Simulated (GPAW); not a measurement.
**YOF (P4/nmm): G0W0 with GPAW, start to end**

How does a plane-wave GW calculation on YOF (P4/nmm) run from the first input to the gap?

Main program and level: GPAW 26.7.0; LDA and many-body steps on it, plane waves.

### Step 1. Set-up

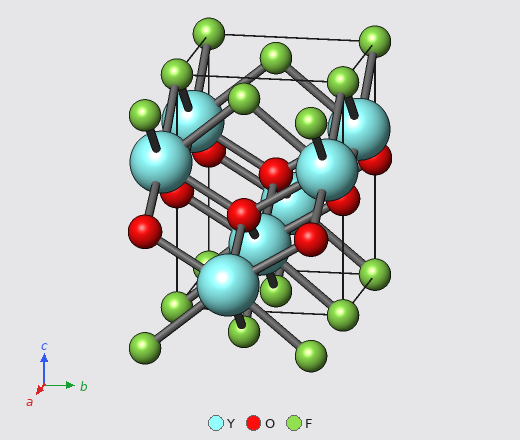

The cell as given, slightly off an axis (yttrium teal, oxygen red, fluorine green). 2×1×1 cells are drawn. Some periodic images of atoms are drawn too.

Coordinates:

```
Y O F
1.0
     3.83227    0.00000    0.00000
     0.00000    3.83227    0.00000
     0.00000    0.00000    5.44666
Y O F
2 2 2
Direct
  0.50000 0.00000 0.71148
  0.00000 0.50000 0.28852
  0.00000 0.00000 0.50000
  0.50000 0.50000 0.50000
  0.50000 0.50000 0.00000
  0.00000 0.00000 0.00000
```

The cell and positions are those that the Materials Project relaxed with its own functionals (PBE, PBE+U or r2SCAN), kept fixed.

### Step 2. Ground state

This step: GPAW 26.7.0; DFT, LDA, plane waves, PAW.

The ground-state density comes first.

Contents of run.py:

```python
import json
import numpy as np
from gpaw.mpi import world
from ase import Atoms
from gpaw import GPAW, PW, FermiDirac

atoms = Atoms(['Y', 'Y', 'O', 'O', 'F', 'F'],
    cell=[[3.8322689500, 0.0000000000, 0.0000000000],
      [0.0000000000, 3.8322689500, 0.0000000000],
      [0.0000000000, 0.0000000000, 5.4466587800]],
    scaled_positions=[[0.5000000000, 0.0000000000, 0.7114755200],
      [0.0000000000, 0.5000000000, 0.2885244800],
      [0.0000000000, 0.0000000000, 0.5000000000],
      [0.5000000000, 0.5000000000, 0.5000000000],
      [0.5000000000, 0.5000000000, 0.0000000000],
      [0.0000000000, 0.0000000000, 0.0000000000]],
    pbc=(True, True, True))
calc = GPAW(mode=PW(600),
    xc='LDA',
    kpts={'size': (6, 6, 4), 'gamma': True},
    occupations=FermiDirac(0.001),
    nbands=-9,
    convergence={'density': 1e-6, 'bands': -3},
    maxiter=100,
    txt='gs.txt')
atoms.calc = calc
res = {'energy': atoms.get_potential_energy()}
kpts = calc.get_ibz_k_points()
res['kpts'] = kpts
res['eigenvalues'] = [calc.get_eigenvalues(kpt=k) for k in range(len(kpts))]
res['n_electrons'] = calc.get_number_of_electrons()
calc.write('gs.gpw')

if world.rank == 0:
    with open('result.json', 'w') as f:
        json.dump(res, f, default=lambda x: x.tolist())
```

Run with:

```
$ mpirun -n 4 gpaw python run.py
```

Numbers of over 12 decimals in the logs are rounded to 6 here.

Log:

```text
__  _  _
 | _ |_)|_||  |
 |__||  | ||/\| - 26.7.0

Input parameters:
  mode=PW(ecut=600.0),
  convergence={'density': 1e-06, 'bands': -3},
  kpts=MonkhorstPack(size=(6, 6, 4), gamma=True),
  maxiter=100,
  nbands=-9,
  occupations=Occupations(name='fermi-dirac', width=0.001, fixmagmom=False),
  xc=XC(name='LDA')
  [... matrices ...]
Diagonalizing LCAO Hamiltonian
Converting LCAO to pw mode
   .--------.
  /|        |
 * |        |
 | |        |
 | | YO     |
 O |        |
 |Y|        |
 | .--------.
 |/   F    /
 F--------*

Atoms  # Å, Bohr magnetons
|   | symbol |        x |        y |        z |    initial magnetic moments |
| 0 |      Y | 1.916134 | 0.000000 | 3.875164 | ( 0.0000,  0.0000,  0.0000) |
| 1 |      Y | 0.000000 | 1.916134 | 1.571494 | ( 0.0000,  0.0000,  0.0000) |
| 2 |      O | 0.000000 | 0.000000 | 2.723329 | ( 0.0000,  0.0000,  0.0000) |
| 3 |      O | 1.916134 | 1.916134 | 2.723329 | ( 0.0000,  0.0000,  0.0000) |
| 4 |      F | 1.916134 | 1.916134 | 0.000000 | ( 0.0000,  0.0000,  0.0000) |
| 5 |      F | 0.000000 | 0.000000 | 0.000000 | ( 0.0000,  0.0000,  0.0000) |

Unit cell  # Å
| periodic |        x |        y |        z |  lengths |    angles |
|      yes | 3.832269 | 0.000000 | 0.000000 | 3.832269 | 90.000000 |
|      yes | 0.000000 | 3.832269 | 0.000000 | 3.832269 | 90.000000 |
|      yes | 0.000000 | 0.000000 | 5.446659 | 5.446659 | 90.000000 |

Number of symmetries: 8
Symmetry operations  # r_c * U_cc + t_c -> r_c
|   | kind |            matrix            |
| 0 |  E   |  1, 0, 0,  0, 1, 0,  0, 0, 1 |
| 1 |  σ   |  1, 0, 0,  0,-1, 0,  0, 0, 1 |
| 2 |  C2  |  0, 1, 0,  1, 0, 0,  0, 0,-1 |
| 3 |  S4  |  0, 1, 0, -1, 0, 0,  0, 0,-1 |
| 4 |  S4  |  0,-1, 0,  1, 0, 0,  0, 0,-1 |
| 5 |  C2  |  0,-1, 0, -1, 0, 0,  0, 0,-1 |
| 6 |  σ   | -1, 0, 0,  0, 1, 0,  0, 0, 1 |
| 7 |  C2  | -1, 0, 0,  0,-1, 0,  0, 0, 1 |

BZ-sampling:
  Number of BZ points: 144
  Number of IBZ points: 30

  Monkhorst-Pack size: [6, 6, 4]
  Monkhorst-Pack shift: [0.083333, 0.083333, 0.125]

K-points  # in reciprocal-cell coordinates
|     |                                coordinates |     weight |
|   0 | (  0.00000000,   0.00000000,   0.00000000) | 0.00694444 |
|   1 | (  0.00000000,   0.00000000,   0.25000000) | 0.01388889 |
|   2 | (  0.00000000,   0.00000000,   0.50000000) | 0.00694444 |
|   3 | (  0.16666667,   0.00000000,   0.00000000) | 0.02777778 |
|   4 | (  0.16666667,   0.00000000,   0.25000000) | 0.05555556 |
|   5 | (  0.16666667,   0.00000000,   0.50000000) | 0.02777778 |
|   6 | (  0.16666667,   0.16666667,   0.00000000) | 0.02777778 |
|   7 | (  0.16666667,   0.16666667,   0.25000000) | 0.05555556 |
|   8 | (  0.16666667,   0.16666667,   0.50000000) | 0.02777778 |
|   9 | (  0.33333333,   0.00000000,   0.00000000) | 0.02777778 |
| ... |                                            |            |
|  29 | (  0.50000000,   0.50000000,   0.50000000) | 0.00694444 |

Plane wave coefficients: 2709
Cutoff: 600.0 eV

Spin-components: 1 (collinear spins)
Bands:           33
Projectors:      32
Spin-degeneracy: 2
Datatype:        complex128

  Storage: CPU
  Wave functions: 42_910_560 bytes (10_727_640 per core)
  Projectors: 40_309_920 bytes (10_077_480 per core)
  [... matrices ...]
Parallelization:
  kpt:    4
  domain: 1
  band:   1

Density:
  Valence electrons: 48.0
  Components: 1
  Grid points: [24 24 32]
  Charge: 0.0  # |e|

Potential:
  Grid points: [24 24 32]

species:
  Y:
    name:    Yttrium
    Z:       39.0
    valence: 11
    core:    28
    charge:  0.0  # [|e|]
    compensation charges:
      type: gauss
      rc: 0.40  # [Å]
      lmax: 2
    cutoffs:
      filter: 2.39  # [Å]
      core: 1.70  # [Å]
    projectors
    | kind |    occ | energy [eV] | rcut [Å] |
    |   4s |  2.000 |     -47.976 |    1.328 |
    |   5s |  2.000 |      -4.228 |    1.328 |
    |   4p |  6.000 |     -27.951 |    1.318 |
    |   5p |  0.000 |      -1.496 |    1.318 |
    |   4d |  1.000 |      -2.645 |    1.286 |
    |    d |        |      24.567 |    1.286 |

    Using partial waves for Y as LCAO basis

  O:
    name:    Oxygen
    Z:       8.0
    valence: 6
    core:    2
    charge:  0.0  # [|e|]
    compensation charges:
      type: gauss
      rc: 0.21  # [Å]
      lmax: 2
    cutoffs:
      filter: 1.17  # [Å]
      core: 0.83  # [Å]
    projectors
    | kind |    occ | energy [eV] | rcut [Å] |
    |   2s |  2.000 |     -23.752 |    0.688 |
    |   2p |  4.000 |      -9.195 |    0.598 |
    |    s |        |       3.459 |    0.688 |
    |    p |        |      18.016 |    0.598 |
    |    d |        |       0.000 |    0.619 |

    Using partial waves for O as LCAO basis

  F:
    name:    Fluorine
    Z:       9.0
    valence: 7
    core:    2
    charge:  0.0  # [|e|]
    compensation charges:
      type: gauss
      rc: 0.20  # [Å]
      lmax: 2
    cutoffs:
      filter: 1.14  # [Å]
      core: 0.74  # [Å]
    projectors
    | kind |    occ | energy [eV] | rcut [Å] |
    |   2s |  2.000 |     -29.647 |    0.635 |
    |   2p |  5.000 |     -11.293 |    0.635 |
    |    s |        |      -2.435 |    0.635 |
    |    p |        |      15.918 |    0.635 |
    |    d |        |       0.000 |    0.635 |

    Using partial waves for F as LCAO basis

Reference energy: -193429.506567  # eV

eigensolver:
  PPCG
  Converge bands: -3
  niter=2

density mixing:
  MSR1-Mixer
  Pratt-step length: 0.05
  Maximum mixing coefficient: 0.75
  Old densities: 10
  SVD Regularization: 0.005
  Good broyden scale: 1.0
  Trust region scale: 1.0
  Backstep threshold: 4.0
  History deletion threshold: 6.0
  Fourier metric: weight=20.0, sigma=0.015

occupation numbers:
  Fermi-Dirac:
    width: 0.0010  # eV

poisson solver:
  ecut: 4800.0  # eV

xc functional:
  name: None

Initialization done in: 2.624 s

convergence criteria:
- Maximum integral of absolute [dens]ity change: 1e-06 electrons / valence electron
- Maximum [total energy] change in last 3 cyles: 0.0005 eV / valence electron
- Maximum integral of absolute [eigenst]ate change: 4e-08 eV^2 / valence electron
maximum number of iterations: 100

SCF iterations
|iter     |     time |      energy | eigst |  dens |
|iter:   1|  |  -56.319853 | +0.26 |       |
|iter:   2|  |  -54.795027 | -1.20 | -0.93 |
|iter:   3|  |  -50.938713 | +0.06 | -0.99 |
|iter:   4|  |  -50.888116 | -1.74 | -1.47 |
|iter:   5|  |  -50.872034 | -2.25 | -1.73 |
|iter:   6|  |  -50.869470c| -3.10 | -2.25 |
|iter:   7|  |  -50.869497c| -4.52 | -2.92 |
|iter:   8|  |  -50.869492c| -5.47 | -3.45 |
|iter:   9|  |  -50.869492c| -6.21 | -4.21 |
|iter:  10|  |  -50.869492c| -6.86 | -4.93 |
|iter:  11|  |  -50.869492c| -7.36 | -5.56 |
|iter:  12|  |  -50.869492c| -7.78c| -5.87 |
|iter:  13|  |  -50.869492c| -8.26c| -6.55c|

Converged in 13 steps
SCF loop duration: 16.031 s (1.233 s/step)
Energy contributions relative to reference atoms: (reference = -193429.506567)
  [... matrices ...]
Energy contributions:
  Kinetic:          36.580702
  Coulomb:         -41.007223
  Zero:              0.067618
  External:          0.000000
  Xc:              -46.510590
  Entropy:          -0.000000
  Spinorbit:         0.000000
  ----------------------------
  Free energy:     -50.869492
  Extrapolated:    -50.869492

dipole moment: (-36.454772, -36.454772, -32.446869)  # |e|*Ang

Fermi level: 5.494
Eigenvalues  # (at kpt = [0.000, 0.000, 0.000])
| band index |      eig [eV] | occ [0-2] |
|          0 |       -34.860 |     2.000 |
|        ... |               |           |
|         16 |         1.910 |     2.000 |
|         17 |         1.910 |     2.000 |
|         18 |         2.456 |     2.000 |
|         19 |         2.456 |     2.000 |
|         20 |         3.328 |     2.000 |
|         21 |         3.888 |     2.000 |
|         22 |         4.620 |     2.000 |
|         23 |         4.620 |     2.000 |
|         24 |         9.675 |     0.000 |
[...]
|         28 |        12.275 |     0.000 |
|         29 |        12.347 |     0.000 |
|         30 |        13.814 |     0.000 |
|         31 |        13.814 |     0.000 |
|         32 |        14.687 |     0.000 |

Gap: 4.833 eV
Transition (v -> c):
  (s=0, k=8, n=23, [0.17, 0.17, 0.50]) -> (s=0, k=0, n=24, [0.00, 0.00, 0.00])
Direct/indirect transitions are different
Direct gap: 5.055 eV
Transition at: (s=0, k=0, n=23, [0.00, 0.00, 0.00])
# Writing to gs.gpw (mode='')
  [... matrices ...]
```

It took 21 s on 4 MPI ranks of Arm Neoverse V1, shared host; peak memory 0.82 GiB.

Numbers from this step:

* total energy: -50.8695 eV
* gap: 4.833 eV
* k of the valence top: 0.1667, 0.1667, 0.5
* k of the conduction bottom: 0, 0, 0
* least direct gap: 5.055 eV

The gap is indirect, with the least direct gap 0.22 eV higher.

### Step 3. Empty states on the mesh, 4×4×2 mesh, 279 bands

The sums over transitions need many empty states on a uniform mesh; this step solves for them.

Contents of run.py:

```python
import json
import numpy as np
from gpaw.mpi import world
from gpaw import GPAW

calc = GPAW('gs.gpw').fixed_density(kpts={'size': (4, 4, 2), 'gamma': True},
    parallel={'domain': 1, 'band': 1},
    txt='nscf.txt')
calc.diagonalize_full_hamiltonian(nbands=279)
calc.write('full.gpw', mode='all')
res = {}
kpts = calc.get_ibz_k_points()
res['kpts'] = kpts
res['eigenvalues'] = [calc.get_eigenvalues(kpt=k) for k in range(len(kpts))]
res['n_electrons'] = calc.get_number_of_electrons()

if world.rank == 0:
    with open('result.json', 'w') as f:
        json.dump(res, f, default=lambda x: x.tolist())
```

Run with:

```
$ mpirun -n 4 gpaw python run.py
```

Log:

```text
Diagonalizing LCAO Hamiltonian
Converting LCAO to pw mode
convergence criteria:
- Maximum integral of absolute [eigenst]ate change: 4e-08 eV^2 / valence electron
maximum number of iterations: 100

SCF iterations
|iter     |     time |      energy | eigst |  dens |
|iter:   1|  |             | +0.18 |       |
|iter:   2|  |             | -1.49 |       |
|iter:   3|  |             | -2.18 |       |
[...]
|iter:  13|  |             | -6.89 |       |
|iter:  14|  |             | -7.25 |       |
|iter:  15|  |             | -7.43c|       |
SCF steps: 15
  __  _  _
 | _ |_)|_||  |
 |__||  | ||/\| - 26.7.0

Input parameters:
  mode=PW(ecut=600.0),
  convergence={'density': 1e-06, 'bands': -3},
  gpts=array([24, 24, 32]),
  kpts=MonkhorstPack(size=(4, 4, 2), gamma=True),
  maxiter=100,
  nbands=33,
  occupations=Occupations(name='fermi-dirac', width=0.001, fixmagmom=False),
  parallel={'domain': 1, 'band': 1},
  xc=XC(name='LDA')
Matrix size: 2709x2709
# Writing to full.gpw (mode='all')
  [... matrices ...]

timing:  # [seconds]
  Total: 59.396  # ━━━━━━━━━━━━━━━━━━━━━━━━━━━━━━━━━━━━━━━━━━━━━━━━━━━━━━━━━━
```

Elapsed: 70 s, on 4 MPI ranks; peak memory 3.1 GiB.

Numbers from this step:

```yaml
gap: 4.799 eV
k_of_the_valence_top: 0.25, 0.25, 0.5
k_of_the_conduction_bottom: 0, 0, 0
least_direct_gap: 5.055 eV
k_points_computed: 12
lowest_point_of_the_top_converged_band_above_the_valence_top: 115.5284 eV
```

On this mesh the gap is 4.799 eV.

### Step 4. Screening and self-energy, 4×4×2 mesh, 125 bands, screening to 78 eV

G0W0 replaces the xc potential by the self-energy, built once from these orbitals. Only a window of levels is corrected, while the sums run over the empty bands that the input names.

This step: G0W0 on LDA, plane waves, PAW.

Contents of run.py:

```python
import json
import numpy as np
from gpaw.mpi import world
from gpaw.response.g0w0 import G0W0

gw = G0W0('full.gpw',
    filename='gw',
    kpts=[0, 5],
    bands=(22, 26),
    ecut=78,
    nbands=125,
    integrate_gamma='WS',
    ppa=True)
gw.calculate()
res = {mode: {k: v for k, v in r.items() if k != 'sigma_eskwn'}
       for mode, r in gw.all_results.items()}

if world.rank == 0:
    with open('result.json', 'w') as f:
        json.dump(res, f, default=lambda x: x.tolist())
```

Run with:

```
$ mpirun -n 4 gpaw python run.py
```

Log:

```text
Using integrator: PointIntegrator
FrequencyGridDescriptor(from 0.000+0.000j to 0.000+27.211j eV, 2 points)
Nonperiodic BCs:  [False False False]
Using integrator: PointIntegrator
FrequencyGridDescriptor(from 0.000+0.000j to 0.000+27.211j eV, 2 points)
Nonperiodic BCs:  [False False False]
  ___  _ _ _
 |   || | | |
 | | || | | |
 |__ ||_____|
 |___|

BZ k-points: Symmetries present (total): 8

  [... matrices ...]
32 k-points: 4 x 4 x 2 Monkhorst-Pack grid + [1/8,1/8,1/4]
12 k-points in the irreducible part of the Brillouin zone
       k-points in crystal coordinates                weights
   0:     0.00000000    0.00000000    0.00000000          1/32
   1:     0.00000000    0.00000000    0.50000000          1/32
   2:     0.25000000    0.00000000    0.00000000          4/32
   3:     0.25000000    0.00000000    0.50000000          4/32
   4:     0.25000000    0.25000000    0.00000000          4/32
   5:     0.25000000    0.25000000    0.50000000          4/32
   6:     0.50000000    0.00000000    0.00000000          2/32
   7:     0.50000000    0.00000000    0.50000000          2/32
   8:     0.50000000    0.25000000    0.00000000          4/32
   9:     0.50000000    0.25000000    0.50000000          4/32
          ...
  11:     0.50000000    0.50000000    0.50000000          1/32

Distributing spins, k-points and bands (1 x 2 x 4) over 4 processes
Number of blocks: 1

Quasi particle states:
k-points (IBZ indices): [0, 5]
Band range: (22, 26)
  [... matrices ...]
Computational parameters:
Plane wave cut-off: 78 eV
Number of bands: 125
Coulomb cutoff: None
Broadening: 0.1 eV

fxc modes: GW
Kernel: RPA
Using Godby-Needs plasmon-pole approximation:
  Fitting energy: i*E0, E0 = 1.000 Hartree
Summing all q:

Calculating screened Coulomb potential
No Coulomb truncation
FrequencyGridDescriptor(from 0.000+0.000j to 0.000+27.211j eV, 2 points)
Removing empty qpoint cache files...

Calculating chi0 body with:
    Ground state adapter containing:
    Number of spins: 1
    Number of kpoints: 32
    Number of irreducible kpoints: 12
    Number of completely occupied states: 24
    Number of partially occupied states: 24
    Occupied states memory: 6.75 M / cpu

    Linear response parametrization:
    q_c: [0.0, 0.0, 0.0]
    Number of frequency points: 2
    Planewave cutoff: 78.0
    Number of bands: 125
    Number of planewaves: 123
    Broadening (eta): 1e-06
    comm.size: 4
    kncomm.size: 4
    blockcomm.size: 1

    Memory estimate of potentially large arrays:
        chi0_wGG: 0.461700 M / cpu
Integrating chi0 body.

Symmetries of q_c:
    Direct symmetries (Uq -> q): 8
    Indirect symmetries (TUq -> q): 8
In total 16 allowed symmetries.

  [... matrices ...]
12 groups of equivalent kpoints. 62.5% reduction.

Integral kind: response function
Integrating chi0 head and wings.

Symmetries of q_c:
    Direct symmetries (Uq -> q): 8
    Indirect symmetries (TUq -> q): 8
In total 16 allowed symmetries.

  [... matrices ...]
12 groups of equivalent kpoints. 62.5% reduction.

Integral kind: response function wings

Calculating chi0 body with:
    Ground state adapter containing:
    Number of spins: 1
    Number of kpoints: 32
    Number of irreducible kpoints: 12
    Number of completely occupied states: 24
    Number of partially occupied states: 24
    Occupied states memory: 6.75 M / cpu

    Linear response parametrization:
[... the further q-points ...]

Results:
f:      Occupation numbers
eps:     KS-eigenvalues [eV]
vxc:     KS vxc [eV]
exx:     Exact exchange [eV]
sigma:   Self-energies [eV]
dsigma:  Self-energy derivatives
Z:       Renormalization factors
qp:      QP-energies [eV]

k-point 0 (0): (0.000, 0.000, 0.000)                GW
band       f     eps     vxc     exx   sigma  dsigma       Z      qp
                                                                   GW
  22   1.000   4.620 -20.554 -25.465   4.386  -0.251   0.799   4.201
  23   1.000   4.620 -20.554 -25.465   4.386  -0.251   0.799   4.201
  24   0.000   9.675 -11.943  -6.816  -3.652  -0.155   0.866  10.952
  25   0.000  10.406 -14.946  -9.221  -3.409  -0.182   0.846  12.365

k-point 1 (5): (0.250, 0.250, 0.500)                GW
band       f     eps     vxc     exx   sigma  dsigma       Z      qp
                                                                   GW
  22   1.000   3.433 -20.317 -25.702   4.586  -0.254   0.797   2.796
  23   1.000   4.876 -21.121 -26.070   4.457  -0.252   0.799   4.482
  24   0.000  10.257 -14.142  -8.301  -3.598  -0.169   0.855  12.175
  25   0.000  10.914 -15.553  -9.274  -3.710  -0.180   0.847  13.091
```

Wall time 60 s (4 MPI ranks); peak memory 1.7 GiB.

Numbers from this step:

* G0W0 gap on the points computed: 6.470 eV
* least direct G0W0 gap on the computed points: 6.751 eV
* Z at the valence top: 0.7987
* Z at the conduction bottom: 0.8656
* starting gap on the mesh: 4.799 eV
* k of the valence top: 0.25, 0.25, 0.5
* k of the conduction bottom: 0, 0, 0

The gap on the mesh goes from 4.80 eV to 6.47 eV, a correction of +1.67 eV. The start differs from the 4.83 eV found before because the two sample other k points.

Limits: finite bands, cutoff and mesh; no spin-orbit coupling; coarse k mesh. v1 is the top filled band, c1 the lowest empty one. The levels before and after the correction (eV, zero at the valence-band top of each column):

```csv
,conduction bottom,valence top
Kohn-Sham,4.80,0.00
G0W0,6.47,0.00
```

```csv
,level,energy (eV)
Kohn-Sham,Γ v2-v1,-0.255
Kohn-Sham,Γ c1,4.799
Kohn-Sham,Γ c2,5.530
Kohn-Sham,(0.25 0.25 0.5) v2,-1.443
Kohn-Sham,(0.25 0.25 0.5) v1,0.000
Kohn-Sham,(0.25 0.25 0.5) c1,5.381
Kohn-Sham,(0.25 0.25 0.5) c2,6.039
G0W0,Γ v2-v1,-0.281
G0W0,Γ c1,6.470
G0W0,Γ c2,7.883
G0W0,(0.25 0.25 0.5) v2,-1.686
G0W0,(0.25 0.25 0.5) v1,0.000
G0W0,(0.25 0.25 0.5) c1,7.693
G0W0,(0.25 0.25 0.5) c2,8.609
```

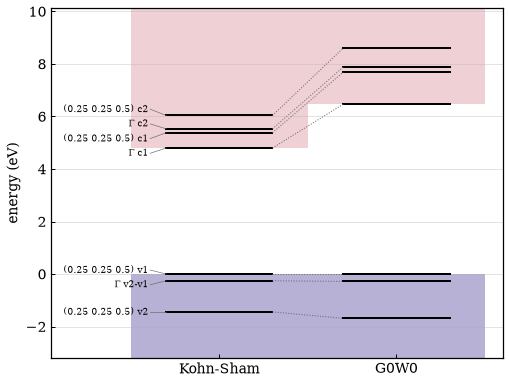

Levels before and after the correction. Shaded: valence and conduction bands.

### Step 5. Where the time went

Times are wall times on 4 MPI ranks of Arm Neoverse V1, shared host, good to a factor of about two.

```csv
step,time,share,memory (GiB)
ground state,21 s,14 %,0.82
empty states on the mesh,70 s,46 %,3.1
screening and self-energy,60 s,40 %,1.7
```

### Step 6. What came out

```
LDA gap              : 4.83 eV, indirect
G0W0 gap on the mesh : 6.47 eV
GW settings          : 4×4×2 mesh, 125 bands, screening to 78 eV, Godby-Needs plasmon pole
known limits         : not at the basis limit; no spin-orbit coupling; coarse k mesh
```

What this shows: G0W0 moves the gap on the mesh from 4.80 eV to 6.47 eV (+1.67 eV), with Z of 0.80 and 0.87 at the edges. Only 2 of the mesh's irreducible points were corrected, so a valley elsewhere could overtake. Bands and cutoff are finite, so the gap is not at the basis limit. The miss can reach some tenths of an eV and take either sign; the mesh is an error of its own. These stock PAW sets were not made for GW. In the G0W0 run levels were corrected at 2 k points alone, so a gap called «on the mesh» is the least over those, and an edge elsewhere would be missed. The 4×4×2 mesh is coarse for this cell, which bears on the long-range parts of exchange and screening. The many-body steps are scalar-relativistic: spin-orbit coupling is not in them.

[Paths, hosts, dates, memory and timing lines, banners, echoed tables and standing remarks are left out of the program output.]

[Logs are printed without paths, hosts, clocks, repeated set-up lines and the standing remarks that a program may print on its own settings, such as how far it seeks lower states.]

[Runs of the session that timed out or met a known fault of the program may be left out.]

[Hosts, paths, dates, database ids (printed as entryN), source tags and the programs' standing remarks are cut or masked in the printed files.]
